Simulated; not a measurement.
## Run report: C2H6Cl2HfSe2, molecular dynamics

- system: C2H6Cl2HfSe2
- method: RKS BLYP/def2-SVP

The geometry comes from this level: PBE0-D4/def2-TZVP.

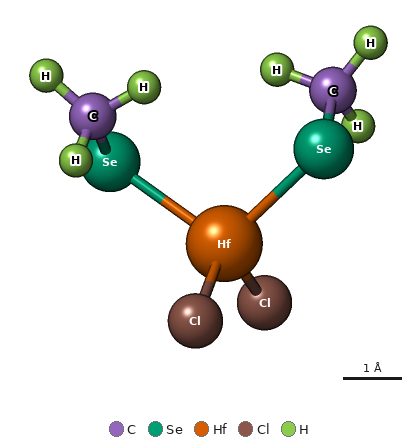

*The input geometry (ball-and-stick view, seen at a tilt). Sticks mark near contacts.*

## Input
```yaml
crystal:
  periodic: [false, false, false]
  atoms:
    - {symbol: C, position_ang: [1.811024, -0.710207, 1.529066]}
    - {symbol: Se, position_ang: [1.737252, -0.930232, -0.429107]}
    - {symbol: Hf, position_ang: [0.535476, 1.251942, -0.933455]}
    - {symbol: Cl, position_ang: [0.182394, 1.265857, -3.237169]}
    - {symbol: Cl, position_ang: [1.663781, 3.060028, 0.010162]}
    - {symbol: Se, position_ang: [-1.668953, 1.080619, 0.319809]}
    - {symbol: C, position_ang: [-2.339161, -0.525203, -0.608093]}
    - {symbol: H, position_ang: [0.806370, -0.582640, 1.926623]}
    - {symbol: H, position_ang: [2.255207, -1.623766, 1.919201]}
    - {symbol: H, position_ang: [2.437453, 0.141014, 1.785599]}
    - {symbol: H, position_ang: [-2.540078, -0.294695, -1.651600]}
    - {symbol: H, position_ang: [-3.265170, -0.799433, -0.106822]}
    - {symbol: H, position_ang: [-1.615594, -1.333283, -0.524205]}
basis:
  gaussian: {orbitals: def2-SVP}
hamiltonian: {xc: {name: BLYP}}
md: {timestep: 1 fs, n_steps: 50, ensemble: nvt_langevin, temperature: 500, initial_velocities: maxwell_boltzmann, friction: 0.01, seed: 931}
```

Launched with:
```bash
dft run in.yaml --threads 4 --pin off --events-out ev --progress --plain --max-ram 66560MiB --backend cuda --devices 0, --max-vram 37GiB
```

## Output
```
Functional definition: BLYP
  name "BLYP"
  cite "Becke, Phys. Rev. A 38, 3098 (1988) doi:10.1103/PhysRevA.38.3098"
  cite "Lee, Yang & Parr, Phys. Rev. B 37, 785 (1988) doi:10.1103/PhysRevB.37.785"
  parameter beta = 0.0042
  parameter a = 0.04918
  parameter b = 0.132
  parameter c = 0.2533
  parameter d = 0.349
  exchange = b88_x(beta = beta)
  correlation = lyp_c(a = a, b = b, c = c, d = d)
2060 factors; their error is unknown
mean field evaluation 1: about -159191.8677 eV, gradient 7.1e1 eV
mean field evaluation 2: about -159162.4751 eV, gradient 1.2e2 eV
mean field evaluation 4: about -159202.5217 eV, gradient 2.6e1 eV
mean field evaluation 8: about -159204.4799 eV, gradient 1.9e-1 eV
mean field evaluation 16: about -159204.1989 eV, gradient 6.6e-4 eV
mean field -159204.19891819 eV, -5850.6463977616 hartree, gradient 3.0e-5 eV, S^2 0.000000; 0 other end points of the search recorded, 0 dependent functions left out
the calculation of the forces begins
reference -159204.19939178 eV, -5850.6464151656 hartree; 66, 66 occupied and 124, 124 virtual orbitals, 2060 factors
md step     0: t =     0.00 fs  T =   461.5 K  F+E_penalty+E_count = -159204.19891819 eV  E_kin = 0.775560 eV  (32 SCF iters)
these checks for a lower state are left out or cut short: starts, cluster_reference, orbital_swaps, neighbouring_geometries, increment
2060 factors; their error is unknown
mean field -159204.13398493 eV, -5850.6440115082 hartree, gradient 1.7e-5 eV, S^2 0.000000; 0 other end points of the search recorded, 0 dependent functions left out
the calculation of the forces begins
reference -159204.13445880 eV, -5850.6440289228 hartree; 66, 66 occupied and 124, 124 virtual orbitals, 2060 factors
md step     1: t =     1.00 fs  T =   397.4 K  F+E_penalty+E_count = -159204.13398493 eV  E_kin = 0.667830 eV  (32 SCF iters)
[... from here on the SCF iterations and repeated set-up lines of each step are left out, up to the last step ...]
md step     2: t =     2.00 fs  T =   325.2 K  F+E_penalty+E_count = -159204.05005966 eV  E_kin = 0.546423 eV  (32 SCF iters)
md step     3: t =     3.00 fs  T =   299.1 K  F+E_penalty+E_count = -159204.02970725 eV  E_kin = 0.502620 eV  (33 SCF iters)
md step     4: t =     4.00 fs  T =   301.8 K  F+E_penalty+E_count = -159204.05085464 eV  E_kin = 0.507222 eV  (33 SCF iters)
md step     5: t =     5.00 fs  T =   290.7 K  F+E_penalty+E_count = -159204.04572653 eV  E_kin = 0.488446 eV  (33 SCF iters)
md step     6: t =     6.00 fs  T =   260.4 K  F+E_penalty+E_count = -159203.99482774 eV  E_kin = 0.437618 eV  (34 SCF iters)
md step     7: t =     7.00 fs  T =   220.5 K  F+E_penalty+E_count = -159203.91898363 eV  E_kin = 0.370504 eV  (34 SCF iters)
md step     8: t =     8.00 fs  T =   257.7 K  F+E_penalty+E_count = -159203.88218341 eV  E_kin = 0.433041 eV  (34 SCF iters)
md step     9: t =     9.00 fs  T =   290.4 K  F+E_penalty+E_count = -159203.93039297 eV  E_kin = 0.488051 eV  (33 SCF iters)
md step    10: t =    10.00 fs  T =   340.1 K  F+E_penalty+E_count = -159204.01357207 eV  E_kin = 0.571518 eV  (34 SCF iters)
md step    11: t =    11.00 fs  T =   354.2 K  F+E_penalty+E_count = -159204.01492329 eV  E_kin = 0.595263 eV  (34 SCF iters)
md step    12: t =    12.00 fs  T =   334.5 K  F+E_penalty+E_count = -159203.94316110 eV  E_kin = 0.562008 eV  (34 SCF iters)
md step    13: t =    13.00 fs  T =   333.7 K  F+E_penalty+E_count = -159203.91780775 eV  E_kin = 0.560693 eV  (34 SCF iters)
md step    14: t =    14.00 fs  T =   385.5 K  F+E_penalty+E_count = -159203.98191528 eV  E_kin = 0.647831 eV  (33 SCF iters)
md step    15: t =    15.00 fs  T =   435.8 K  F+E_penalty+E_count = -159204.07114122 eV  E_kin = 0.732350 eV  (33 SCF iters)
md step    16: t =    16.00 fs  T =   448.4 K  F+E_penalty+E_count = -159204.11537977 eV  E_kin = 0.753533 eV  (33 SCF iters)
md step    17: t =    17.00 fs  T =   447.0 K  F+E_penalty+E_count = -159204.10495617 eV  E_kin = 0.751187 eV  (33 SCF iters)
md step    18: t =    18.00 fs  T =   408.3 K  F+E_penalty+E_count = -159204.06489401 eV  E_kin = 0.686155 eV  (33 SCF iters)
md step    19: t =    19.00 fs  T =   377.5 K  F+E_penalty+E_count = -159204.04668949 eV  E_kin = 0.634384 eV  (33 SCF iters)
md step    20: t =    20.00 fs  T =   411.4 K  F+E_penalty+E_count = -159204.09352630 eV  E_kin = 0.691376 eV  (33 SCF iters)
md step    21: t =    21.00 fs  T =   457.1 K  F+E_penalty+E_count = -159204.15814381 eV  E_kin = 0.768080 eV  (34 SCF iters)
md step    22: t =    22.00 fs  T =   462.0 K  F+E_penalty+E_count = -159204.13061755 eV  E_kin = 0.776329 eV  (34 SCF iters)
md step    23: t =    23.00 fs  T =   410.3 K  F+E_penalty+E_count = -159204.01729153 eV  E_kin = 0.689411 eV  (33 SCF iters)
md step    24: t =    24.00 fs  T =   356.6 K  F+E_penalty+E_count = -159203.92687885 eV  E_kin = 0.599197 eV  (33 SCF iters)
md step    25: t =    25.00 fs  T =   349.9 K  F+E_penalty+E_count = -159203.90952165 eV  E_kin = 0.588042 eV  (33 SCF iters)
md step    26: t =    26.00 fs  T =   397.0 K  F+E_penalty+E_count = -159203.92500028 eV  E_kin = 0.667079 eV  (34 SCF iters)
md step    27: t =    27.00 fs  T =   380.6 K  F+E_penalty+E_count = -159203.91011325 eV  E_kin = 0.639480 eV  (34 SCF iters)
md step    28: t =    28.00 fs  T =   334.5 K  F+E_penalty+E_count = -159203.86019215 eV  E_kin = 0.562014 eV  (33 SCF iters)
md step    29: t =    29.00 fs  T =   315.8 K  F+E_penalty+E_count = -159203.80773669 eV  E_kin = 0.530609 eV  (35 SCF iters)
md step    30: t =    30.00 fs  T =   324.4 K  F+E_penalty+E_count = -159203.80207574 eV  E_kin = 0.545086 eV  (34 SCF iters)
md step    31: t =    31.00 fs  T =   334.2 K  F+E_penalty+E_count = -159203.85005716 eV  E_kin = 0.561657 eV  (35 SCF iters)
md step    32: t =    32.00 fs  T =   345.2 K  F+E_penalty+E_count = -159203.90241485 eV  E_kin = 0.580060 eV  (34 SCF iters)
md step    33: t =    33.00 fs  T =   350.3 K  F+E_penalty+E_count = -159203.91680638 eV  E_kin = 0.588623 eV  (34 SCF iters)
md step    34: t =    34.00 fs  T =   366.5 K  F+E_penalty+E_count = -159203.90799898 eV  E_kin = 0.615871 eV  (34 SCF iters)
md step    35: t =    35.00 fs  T =   371.2 K  F+E_penalty+E_count = -159203.92433714 eV  E_kin = 0.623734 eV  (34 SCF iters)
md step    36: t =    36.00 fs  T =   377.1 K  F+E_penalty+E_count = -159203.95016630 eV  E_kin = 0.633753 eV  (34 SCF iters)
md step    37: t =    37.00 fs  T =   426.7 K  F+E_penalty+E_count = -159203.97270057 eV  E_kin = 0.717011 eV  (33 SCF iters)
md step    38: t =    38.00 fs  T =   430.6 K  F+E_penalty+E_count = -159203.97664042 eV  E_kin = 0.723577 eV  (33 SCF iters)
md step    39: t =    39.00 fs  T =   462.4 K  F+E_penalty+E_count = -159203.96031366 eV  E_kin = 0.777007 eV  (37 SCF iters)
md step    40: t =    40.00 fs  T =   428.2 K  F+E_penalty+E_count = -159203.94519035 eV  E_kin = 0.719464 eV  (33 SCF iters)
md step    41: t =    41.00 fs  T =   440.5 K  F+E_penalty+E_count = -159203.94890779 eV  E_kin = 0.740264 eV  (33 SCF iters)
md step    42: t =    42.00 fs  T =   429.0 K  F+E_penalty+E_count = -159203.96333005 eV  E_kin = 0.720875 eV  (33 SCF iters)
md step    43: t =    43.00 fs  T =   435.5 K  F+E_penalty+E_count = -159203.95502958 eV  E_kin = 0.731821 eV  (34 SCF iters)
md step    44: t =    44.00 fs  T =   390.3 K  F+E_penalty+E_count = -159203.90088334 eV  E_kin = 0.655854 eV  (34 SCF iters)
md step    45: t =    45.00 fs  T =   390.3 K  F+E_penalty+E_count = -159203.83935198 eV  E_kin = 0.655807 eV  (34 SCF iters)
md step    46: t =    46.00 fs  T =   374.7 K  F+E_penalty+E_count = -159203.83489026 eV  E_kin = 0.629558 eV  (34 SCF iters)
md step    47: t =    47.00 fs  T =   376.7 K  F+E_penalty+E_count = -159203.87747950 eV  E_kin = 0.633055 eV  (33 SCF iters)
md step    48: t =    48.00 fs  T =   359.9 K  F+E_penalty+E_count = -159203.89149881 eV  E_kin = 0.604716 eV  (33 SCF iters)
md step    49: t =    49.00 fs  T =   344.8 K  F+E_penalty+E_count = -159203.84432436 eV  E_kin = 0.579444 eV  (33 SCF iters)
these checks for a lower state are left out or cut short: starts, cluster_reference, orbital_swaps, neighbouring_geometries, increment
2060 factors; their error is unknown
mean field evaluation 416: about -159203.7883 eV, gradient 3.5e-1 eV
mean field -159203.78839822 eV, -5850.6313114310 hartree, gradient 2.0e-5 eV, S^2 0.000000; 0 other end points of the search recorded, 0 dependent functions left out
the calculation of the forces begins
reference -159203.78887947 eV, -5850.6313291168 hartree; 66, 66 occupied and 124, 124 virtual orbitals, 2060 factors
2060 factors; their error is unknown
mean field -159203.78839822 eV, -5850.6313114310 hartree, gradient 2.0e-5 eV, S^2 0.000000; 1 other end points of the search recorded, 0 dependent functions left out
the calculation of the forces begins
reference -159203.78887947 eV, -5850.6313291168 hartree; 66, 66 occupied and 124, 124 virtual orbitals, 2060 factors
md step    50: t =    50.00 fs  T =   316.1 K  F+E_penalty+E_count = -159203.78839822 eV  E_kin = 0.531241 eV  (35 SCF iters)
```

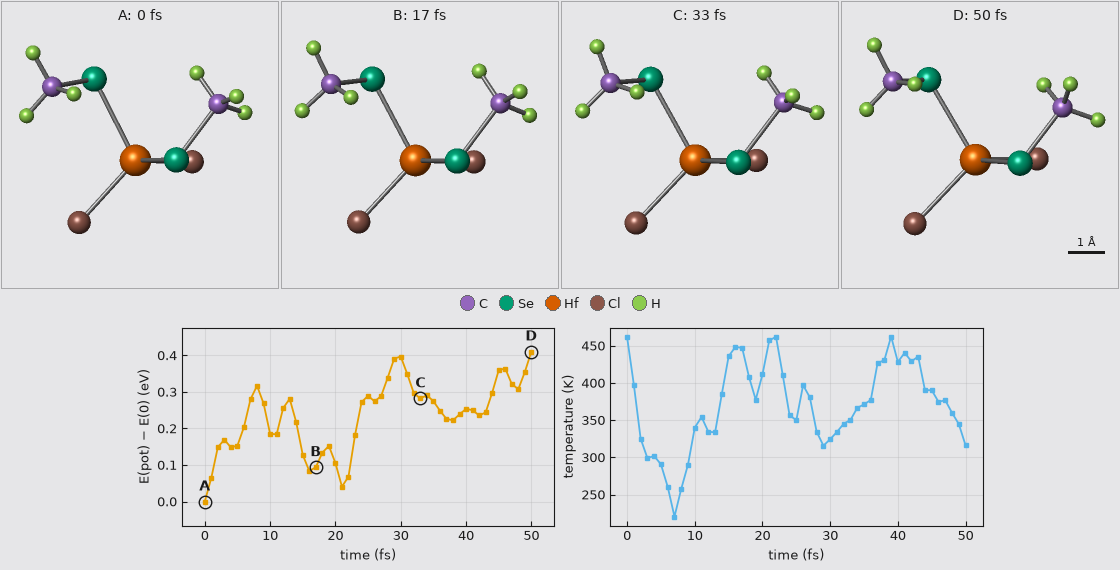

*Frames of the molecular dynamics (ball-and-stick, seen at a tilt) above the curves, on which the letters mark them.*

The trajectory kept here has 51 frames over 50 fs. The temperature starts at 462 K, ranges from 220 to 462 K and averages 379 K over the second half. The potential energy ends 0.411 eV above its first value. After an unweighted best fit of the last frame on the first, the root-mean-square displacement is 0.28 Å, and H13 has moved furthest (0.52 Å).

```
Total energy: -159203.78887947 eV, -5850.6313291168 hartree
Atom 0 at     1.625953    -0.915602     1.595399 Å, force    -1.193976    -1.731902     0.927814 eV/Å
Atom 1 at     1.820777    -0.947461    -0.408999 Å, force    -0.538870    -0.125746    -0.078741 eV/Å
Atom 2 at     0.561513     1.248351    -0.946464 Å, force    -0.565646     0.789555     0.467334 eV/Å
Atom 3 at     0.155481     1.230819    -3.337030 Å, force     0.229967     0.040906     0.721813 eV/Å
Atom 4 at     1.775521     3.048694     0.207952 Å, force    -0.555215    -0.755643    -0.621740 eV/Å
Atom 5 at    -1.847009     1.281410     0.327000 Å, force     1.033005     0.411411     0.035072 eV/Å
Atom 6 at    -2.608141    -0.276705    -0.597951 Å, force     0.106127    -1.274608    -1.365876 eV/Å
Atom 7 at     0.557106    -0.866672     2.054224 Å, force     1.311338     0.505417    -1.037327 eV/Å
Atom 8 at     1.991597    -1.918059     1.998149 Å, force     0.081837     0.839229    -0.581579 eV/Å
Atom 9 at     2.301897    -0.122002     1.876172 Å, force     0.209658     0.580806     0.747540 eV/Å
Atom 10 at    -3.159549     0.060128    -1.525045 Å, force     0.238147    -0.172558     0.658084 eV/Å
Atom 11 at    -3.292152    -0.946720     0.015605 Å, force     0.663879     0.750225    -0.187544 eV/Å
Atom 12 at    -1.710385    -0.881471    -0.957702 Å, force    -1.020251     0.142907     0.315152 eV/Å
Dipole moment:    -0.099563    -0.409647     0.210051 e Å
```

## Trajectory as extended XYZ (Å, eV, eV/Å), 8 of the 51 frames kept, from step=0 to step=50
```
13
Properties=species:S:1:pos:R:3:forces:R:3 step=0 time_fs=0.0 energy=-159204.19892 temperature=461.5
C     1.8110   -0.7102    1.5291    0.0322  -0.0257   0.0685
Se    1.7373   -0.9302   -0.4291    0.2106  -0.4780  -0.5775
Hf    0.5355    1.2519   -0.9335    0.0155   0.0366  -0.0255
Cl    0.1824    1.2659   -3.2372   -0.0979  -0.0080  -0.6842
Cl    1.6638    3.0600    0.0102    0.3234   0.5366   0.2875
Se   -1.6690    1.0806    0.3198   -0.1884   0.5239   0.5445
C    -2.3392   -0.5252   -0.6081   -0.0629  -0.0437  -0.0109
H     0.8064   -0.5826    1.9266   -0.4923   0.0572   0.2564
H     2.2552   -1.6238    1.9192    0.2312  -0.4613   0.2522
H     2.4375    0.1410    1.7856    0.3247   0.4245   0.1861
H    -2.5401   -0.2947   -1.6516   -0.1325   0.0712  -0.5511
H    -3.2652   -0.7994   -0.1068   -0.4956  -0.1821   0.2309
H    -1.6156   -1.3333   -0.5242    0.3321  -0.4514   0.0232
13
Properties=species:S:1:pos:R:3:forces:R:3 step=7 time_fs=7.0 energy=-159203.91898 temperature=220.5
C     1.7757   -0.7342    1.5796   -0.6887  -0.7089   0.0004
Se    1.7577   -0.9337   -0.4196   -0.2690  -0.3784  -0.2822
Hf    0.5482    1.2540   -0.9490   -0.3902  -0.3015   0.4633
Cl    0.1827    1.2683   -3.2379   -0.1046   0.0044  -0.8939
Cl    1.6592    3.0471    0.0183    0.3975   0.6747   0.3307
Se   -1.6948    1.0933    0.3256   -0.1143   0.4914   0.6008
C    -2.3805   -0.5174   -0.5829   -0.2756  -1.3791  -1.2061
H     0.7752   -0.5543    2.0862    0.8373  -0.0464  -0.6049
H     2.2398   -1.6764    1.9045   -0.1370  -0.2016   0.2759
H     2.5098    0.0363    1.6980    0.4694   1.0089   0.7180
H    -2.5112   -0.2077   -1.6659   -0.1978  -0.4430   0.7574
H    -3.3957   -0.9527   -0.1863    1.6732   0.8300  -0.3006
H    -1.5259   -1.2832   -0.5716   -1.2003   0.4495   0.1411
13
Properties=species:S:1:pos:R:3:forces:R:3 step=14 time_fs=14.0 energy=-159203.98192 temperature=385.5
C     1.7532   -0.7760    1.6247    3.0395   1.1157  -0.0983
Se    1.7783   -0.9318   -0.4116   -0.1882  -0.2443   0.4034
Hf    0.5594    1.2544   -0.9610   -0.7679  -0.3651   0.4830
Cl    0.1868    1.2647   -3.2673   -0.0276   0.0076  -0.5784
Cl    1.6617    3.0402    0.0360    0.3551   0.6112   0.2733
Se   -1.7231    1.1151    0.3360    0.1880  -0.0527   0.0673
C    -2.4033   -0.5299   -0.6068   -0.0513   1.2189  -0.4644
H     0.8437   -0.4629    2.0979   -1.3181  -0.1343   0.1385
H     2.1922   -1.7313    2.0057   -0.4529   0.3149  -0.0866
H     2.5164    0.0752    1.8744   -0.9253  -1.2952  -0.3237
H    -2.6420   -0.1955   -1.6090    0.0841   0.0574  -0.8566
H    -3.3367   -0.9105   -0.2357   -0.8054  -0.2221   1.0386
H    -1.6423   -1.2765   -0.6116    0.8700  -1.0121   0.0037
13
Properties=species:S:1:pos:R:3:forces:R:3 step=21 time_fs=21.0 energy=-159204.15814 temperature=457.1
C     1.7611   -0.7965    1.6532   -0.8766  -0.9975  -0.5791
Se    1.7906   -0.9281   -0.4040    0.1417  -0.2257   0.5630
Hf    0.5693    1.2540   -0.9636   -0.9962  -0.1590   0.3604
Cl    0.1819    1.2577   -3.3000    0.0660   0.0104  -0.0857
Cl    1.6828    3.0360    0.0669    0.2115   0.3680   0.1157
Se   -1.7522    1.1458    0.3501    0.5916  -0.5629  -0.8226
C    -2.4411   -0.5281   -0.6648    0.2058  -0.3552   0.5531
H     0.7272   -0.5964    1.9829    0.0068   0.2308  -0.0456
H     2.0429   -1.7843    2.0579    0.1562  -0.1134  -0.2231
H     2.4590   -0.0561    1.9860    0.6885   0.8978   0.2786
H    -2.7866   -0.2663   -1.6886    0.2654  -0.0646   0.2257
H    -3.3012   -0.8373   -0.0452   -0.1876   0.0741  -0.0862
H    -1.7196   -1.4023   -0.6240   -0.2731   0.8973  -0.2543
13
Properties=species:S:1:pos:R:3:forces:R:3 step=29 time_fs=29.0 energy=-159203.80774 temperature=315.8
C     1.7487   -0.8234    1.6612   -2.5529  -1.4362  -0.9894
Se    1.7980   -0.9303   -0.4041    0.3450  -0.0693   0.3372
Hf    0.5764    1.2536   -0.9656   -1.0375   0.3089   0.4050
Cl    0.1660    1.2452   -3.3267    0.1497   0.0180   0.3205
Cl    1.7130    3.0459    0.1149   -0.0709  -0.1082  -0.1802
Se   -1.7915    1.1816    0.3579    1.0262  -0.6153  -1.3420
C    -2.4982   -0.5142   -0.7110   -0.0636  -0.3831   1.5327
H     0.6198   -0.6904    1.8178    1.3621   0.2739   0.3490
H     1.9689   -1.8629    1.9944    0.3334   0.3853  -0.0290
H     2.3860   -0.0609    2.0674    0.5411   0.7047   0.3310
H    -2.9395   -0.2793   -1.7065    0.2493   0.1708   0.3339
H    -3.3176   -0.7104    0.0749    0.8511  -0.4426  -1.2908
H    -1.7010   -1.3573   -0.7730   -1.1331   1.1930   0.2221
13
Properties=species:S:1:pos:R:3:forces:R:3 step=36 time_fs=36.0 energy=-159203.95017 temperature=377.1
C     1.7033   -0.8652    1.6359    0.6503   1.3203   0.1976
Se    1.8071   -0.9422   -0.4053    0.0674   0.1436   0.2095
Hf    0.5726    1.2498   -0.9637   -0.8306   0.5922   0.4606
Cl    0.1506    1.2422   -3.3388    0.1998   0.0166   0.5577
Cl    1.7445    3.0546    0.1491   -0.3406  -0.4930  -0.4251
Se   -1.8182    1.2166    0.3536    0.9214  -0.8371  -1.2209
C    -2.5406   -0.4778   -0.6972   -0.9622   1.2864   1.7321
H     0.6535   -0.6222    1.8691   -0.1023  -0.5431   0.2299
H     2.0798   -1.8592    1.9450   -0.3081   0.1583   0.2122
H     2.3205   -0.0134    2.1162   -0.3895  -1.0948  -0.8678
H    -2.9814   -0.1904   -1.6390   -0.2377   0.4324  -0.7372
H    -3.3407   -0.8134    0.0047    0.2928  -0.1020  -0.3218
H    -1.7884   -1.2224   -0.8204    1.0391  -0.8799  -0.0268
13
Properties=species:S:1:pos:R:3:forces:R:3 step=43 time_fs=43.0 energy=-159203.95503 temperature=435.5
C     1.6494   -0.8972    1.6088    0.6154   0.1965  -0.2198
Se    1.8147   -0.9454   -0.4077   -0.3738   0.0551   0.1403
Hf    0.5661    1.2478   -0.9549   -0.6946   0.7041   0.4227
Cl    0.1520    1.2350   -3.3432    0.2324   0.0320   0.7157
Cl    1.7627    3.0569    0.1783   -0.4945  -0.6815  -0.5589
Se   -1.8373    1.2537    0.3398    0.7551  -0.5862  -0.6058
C    -2.5817   -0.3789   -0.6429    1.0570  -0.3471  -0.5346
H     0.6597   -0.7181    2.0250   -0.6604  -0.0683  -0.1803
H     2.0693   -1.8394    1.9464   -0.0151  -0.7580   0.1475
H     2.3252   -0.1348    1.9887    0.3379   0.6022   0.0828
H    -3.0432   -0.0427   -1.5911    0.0500  -0.0918   0.1089
H    -3.2640   -1.0014   -0.0701   -0.8085   0.3181   0.7646
H    -1.7705   -1.1322   -0.8269   -0.0009   0.6249  -0.2830
13
Properties=species:S:1:pos:R:3:forces:R:3 step=50 time_fs=50.0 energy=-159203.78840 temperature=316.1
C     1.6260   -0.9156    1.5954   -1.1940  -1.7319   0.9278
Se    1.8208   -0.9475   -0.4090   -0.5389  -0.1257  -0.0787
Hf    0.5615    1.2484   -0.9465   -0.5656   0.7896   0.4673
Cl    0.1555    1.2308   -3.3370    0.2300   0.0409   0.7218
Cl    1.7755    3.0487    0.2080   -0.5552  -0.7556  -0.6217
Se   -1.8470    1.2814    0.3270    1.0330   0.4114   0.0351
C    -2.6081   -0.2767   -0.5980    0.1061  -1.2746  -1.3659
H     0.5571   -0.8667    2.0542    1.3113   0.5054  -1.0373
H     1.9916   -1.9181    1.9981    0.0818   0.8392  -0.5816
H     2.3019   -0.1220    1.8762    0.2097   0.5808   0.7475
H    -3.1595    0.0601   -1.5250    0.2381  -0.1726   0.6581
H    -3.2922   -0.9467    0.0156    0.6639   0.7502  -0.1875
H    -1.7104   -0.8815   -0.9577   -1.0203   0.1429   0.3152
```

## Key numbers

| quantity | value |
| --- | --- |
| outcome | finished |
| mean temperature over the second half | 379 K |
| trajectory | 50 steps, 50 fs |
| ensemble | nvt_langevin |
| temperature in the input | 500 K |
| time step | 1 fs |
| potential energy (last step) | −159203.7889 eV |
| SCF solution under orbital rotations (last step) | stable |
| largest force (length of the vector) (last step) | 2.299 eV/Å |
| dipole moment (last step) | 2.26 D |
| hardware | 4 CPU threads and a GPU, shared host |
| wall time | 2.1 min (CPU time 2.7 min) |
| peak memory | 0.95 GiB |

So short a trajectory is not equilibrated. The logged temperature at the start can lie below the typed one, since it is counted over all degrees of freedom.

Hardware: one NVIDIA H100 GPU, with 4 threads of AMD EPYC 7R13. The machine and GPU were shared with other jobs. The program was a development build.
